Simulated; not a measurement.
# YbP: which moments are parallel?

YbP, cubic, space group Fm3̄m (No. 225). Collinear spins, PBE+U. Red arrows stand for moments up, blue ones for moments down; the arrows' direction in space is only a way to draw them. Other atoms are drawn small. Thin lines mark a cell that repeats in the calculation.

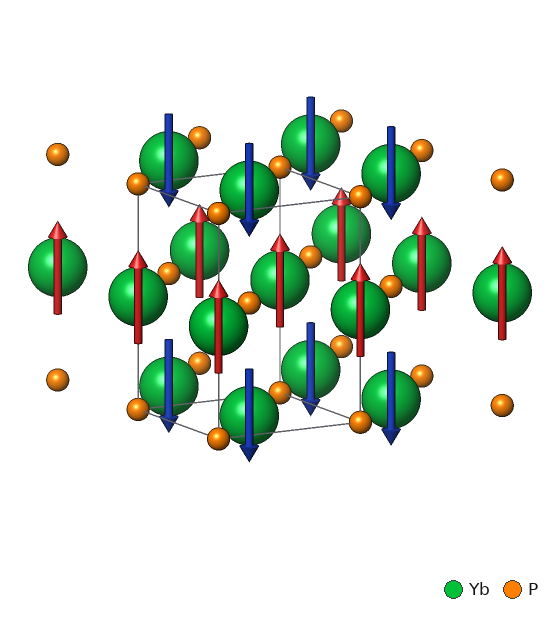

The Yb atoms carry 0.69 μB each, as the program attributes them to the atoms. Counted once each, as many moments point up as down, so the order is antiferromagnetic; the picture shows some atoms more than once. Seen from any one Yb atom, of the 12 Yb at 3.93 Å, 4 are parallel and 8 antiparallel; all six Yb at 5.55 Å are parallel; of the 24 Yb at 6.80 Å, 8 are parallel and 16 antiparallel. Whether this order is the lowest in energy takes runs of other orders to tell.

Run time: 2.6 min on 2 threads of Arm Neoverse V2, shared host (SCF, PBE+U, spin-polarised, YbP, 4 atoms, k-mesh 14×7×14, cutoff 420 eV).
